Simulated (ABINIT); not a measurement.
# GeAs (P-1): a self-consistent loop beyond G0W0, cycle by cycle, part 2 of 2

Wanted: G0W0 and self-consistent gaps of GeAs (P-1), with the cost of the cycles.

ABINIT 10.8.3; LDA and many-body steps on it, plane waves. Known limits of the many-body steps: not at the basis limit; no spin-orbit coupling; coarse k mesh.

So far. Step 4 (G0W0): The gap on the mesh goes from 1.80 eV to 2.33 eV, a correction of +0.53 eV. Step 5 (evGW0, cycle 1): Against G0W0 in ABINIT (4×1×1 mesh, 295 bands, screening to 89.8 eV, Godby-Needs plasmon pole), the gap moves by +0.126 eV. This first cycle still uses the starting levels; it takes the full correction, at all points of the mesh, and its linearised value is 2.328 eV.

### Step 6. evGW0, cycle 2

Level of this step: evGW0 on LDA, plane waves, norm-conserving pseudopotentials (ABINIT).

The corrected levels of the last cycle go back in.

Contents of run.abi:

```
acell 3*1.0 Angstrom
rprim 
  3.787645495100 0.000000000000 -0.000000000000
  1.887995809900 8.255330225300 -0.000000000000
  0.004395107100 2.585359064700 9.476720367000
ntypat 2
znucl 32 33
natom 12
typat 1 1 1 1 1 1 2 2 2 2 2 2
xred 
  0.260120580000 0.479682530000 0.209101050000
  0.739879420000 0.520317470000 0.790898950000
  0.368224670000 0.261565110000 0.080830180000
  0.631775330000 0.738434890000 0.919169820000
  0.931813580000 0.135015620000 0.409409910000
  0.068186420000 0.864984380000 0.590590090000
  0.662321930000 0.675741020000 0.177518430000
  0.337678070000 0.324258980000 0.822481570000
  0.960767890000 0.074929880000 0.174375210000
  0.039232110000 0.925070120000 0.825624790000
  0.346341840000 0.306570800000 0.453004340000
  0.653658160000 0.693429200000 0.546995660000
pp_dirpath "pseudos"
pseudos "Ge.upf, As.upf"
ecut 56
ngkpt 4 1 1
nshiftk 1
shiftk 0 0 0
kptopt 1
chksymbreak 0
istwfk *1
occopt 1
irdwfk 1
optdriver 4
nband 295
gwcalctyp 10
ecutsigx 56
symsigma 1
nkptgw 3
kptgw 
  0.0000000000 0.0000000000 0.0000000000
  0.2500000000 0.0000000000 0.0000000000
  0.5000000000 0.0000000000 0.0000000000
bdgw 
  109 148
  109 148
  109 148
ecuteps 3.3
irdscr 1
ppmodel 1
irdqps 1
indata_prefix "in"
outdata_prefix "out"
tmpdata_prefix "tmp"
```

Started as:

```bash
$ OMP_NUM_THREADS=1 mpirun -n 4 abinit run.abi > log
```

Numbers of over 12 decimals in the logs are rounded to 6 here.

What it wrote:

```text
.Version 10.8.3 of ABINIT. v10.8.2 released Aug 2026.

 Symmetries : space group P-1 (#  2); Bravais aP (primitive triclinic)
[... echo of the input left out ...]
== DATASET  1 ==================================================================
-   mpi_nproc: 4, omp_nthreads: 1 (-1 if OMP is not activated)

--- !DatasetInfo
iteration_state: {dtset: 1, }
dimensions: {natom: 12, nkpt: 3, mband: 295, nsppol: 1, nspinor: 1, nspden: 1, mpw: 40054, }
cutoff_energies: {ecut:  56.0, pawecutdg:  -1.0, }
[...]
Convergence of QP corrections
 >>>>> For spin  1 <<<<<
.  kptgw no:  1; Maximum DeltaE = (   0.000   0.000) for band index:  1
.  kptgw no:  2; Maximum DeltaE = (   0.000   0.000) for band index:  1
.  kptgw no:  3; Maximum DeltaE = (   0.001   0.001) for band index: 36

== END DATASET(S) ==============================================================
================================================================================

 -outvars: echo values of variables after computation  --------
           etotal      0.0000000000E+00
            nband         295
             nkpt           3
          spgroup           2
 [... the other variables as echoed above ...]

 Calculation completed.
```

Elapsed: 10 min, on 4 MPI ranks of AMD EPYC 7R43, shared host; peak memory 12 GiB.

This step gave:

```
quasiparticle gap on the points computed              : 2.38 eV
gap of the density functional on the mesh             : 1.795 eV
k of the valence top                                  : 0, 0, 0
k of the conduction bottom                            : 0, 0, 0
least direct quasiparticle gap on the computed points : 2.38 eV
```

Against the cycle before, the gap moves by −0.074 eV.

### Step 7. evGW0, cycle 3

run.abi is that of step 6.

What it wrote:

```text
.Version 10.8.3 of ABINIT. v10.8.2 released Aug 2026.

 Symmetries : space group P-1 (#  2); Bravais aP (primitive triclinic)
[... echo of the input left out ...]
== DATASET  1 ==================================================================
-   mpi_nproc: 4, omp_nthreads: 1 (-1 if OMP is not activated)

--- !DatasetInfo
iteration_state: {dtset: 1, }
dimensions: {natom: 12, nkpt: 3, mband: 295, nsppol: 1, nspinor: 1, nspden: 1, mpw: 40054, }
cutoff_energies: {ecut:  56.0, pawecutdg:  -1.0, }
[...]
Convergence of QP corrections
 >>>>> For spin  1 <<<<<
.  kptgw no:  1; Maximum DeltaE = (   0.000   0.000) for band index:  1
.  kptgw no:  2; Maximum DeltaE = (   0.000   0.000) for band index:  1
.  kptgw no:  3; Maximum DeltaE = (   0.000   0.000) for band index:  1

== END DATASET(S) ==============================================================
================================================================================

 -outvars: echo values of variables after computation  --------
           etotal      0.0000000000E+00
            nband         295
             nkpt           3
          spgroup           2
 [... the other variables as echoed above ...]

 Calculation completed.
```

The job ended after 9.9 min (4 MPI ranks; peak memory 12 GiB; 40 min of CPU time).

Numbers from this step:

- quasiparticle gap on the points computed: 2.388 eV
- gap of the density functional on the mesh: 1.795 eV
- k of the valence top: 0, 0, 0
- k of the conduction bottom: 0, 0, 0
- least direct quasiparticle gap on the computed points: 2.388 eV

Against the cycle before, the gap moves by +0.008 eV.

### Step 8. The runs together

Times are wall times on 4 MPI ranks of AMD EPYC 7R43, shared host, good to a factor of about two. A run's time includes the screening step that it read.

| run | mesh | bands | screening cutoff (eV) | DFT gap (eV) | gap on the mesh (eV) | direct (eV) | ε∞ used | time |
| --- | --- | --- | --- | --- | --- | --- | --- | --- |
| G0W0 | 4×1×1 | 295 | 89.8 | 1.795 | 2.328 | 2.328 | 10.48 | 18 min |
| evGW0, cycle 1 | 4×1×1 | 295 | 89.8 | 1.795 | 2.454 | 2.454 | 10.48 | 27 min |
| evGW0, cycle 2 | 4×1×1 | 295 | 89.8 | 1.795 | 2.380 | 2.380 | 10.48 | 27 min |
| evGW0, cycle 3 | 4×1×1 | 295 | 89.8 | 1.795 | 2.388 | 2.388 | 10.48 | 26 min |

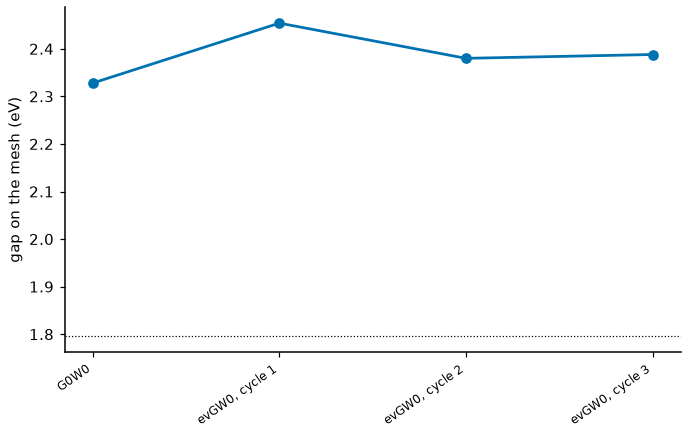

The gap through the cycles; the dotted line is the starting gap.

### Step 9. Summary of results

- G0W0: 2.328 eV
- evGW0, cycle 1: 2.454 eV
- evGW0, cycle 2: 2.380 eV
- evGW0, cycle 3: 2.388 eV
- known limits: not at the basis limit; no spin-orbit coupling; coarse k mesh

**Reading.** Only the bands that the input lists are updated; the others, empty or deep, keep the functional's energies or take a rigid shift. evGW0 ends at 2.39 eV, +0.06 eV from G0W0, after 3 cycles that took 30 min beside the first screening; the last moved the gap by 0.008 eV. The first cycle of evGW0 takes the full correction, without the factor Z, so it overshoots the one-shot value. Bands and cutoff are finite, so the gap is not at the basis limit. The miss can reach some tenths of an eV and take either sign; the mesh is an error of its own. In the G0W0 runs levels were corrected at 2 k points alone, so a gap called «on the mesh» is the least over those, and an edge elsewhere would be missed. A denser mesh or path gives a starting gap of 0.45 eV: the GW mesh misses a band edge, so its gaps are not the fundamental one. The 4×1×1 mesh is coarse for this cell, which bears on the long-range parts of exchange and screening. The many-body steps are scalar-relativistic: spin-orbit coupling is not in them.

[Paths, hosts, dates, memory and timing lines, banners, echoed tables and standing remarks are left out of the program output.]

[Logs are printed without paths, hosts, clocks, repeated set-up lines and the standing remarks that a program may print on its own settings, such as how far it seeks lower states.]

[Runs of the session that timed out or met a known fault of the program may be left out.]

[Hosts, paths, dates, database ids (printed as entryN), source tags and the programs' standing remarks are cut or masked in the printed files.]

[G0W0 gaps are taken among the corrected bands and points alone; a level outside them can change the order at an edge.]

[Where the unnamed code stands beside ABINIT at settings called matched, ABINIT's density can come from a denser mesh and the files from another edition; pairs whose starting gaps differed by over 0.03 eV were left out, so agreement reads better than it is.]
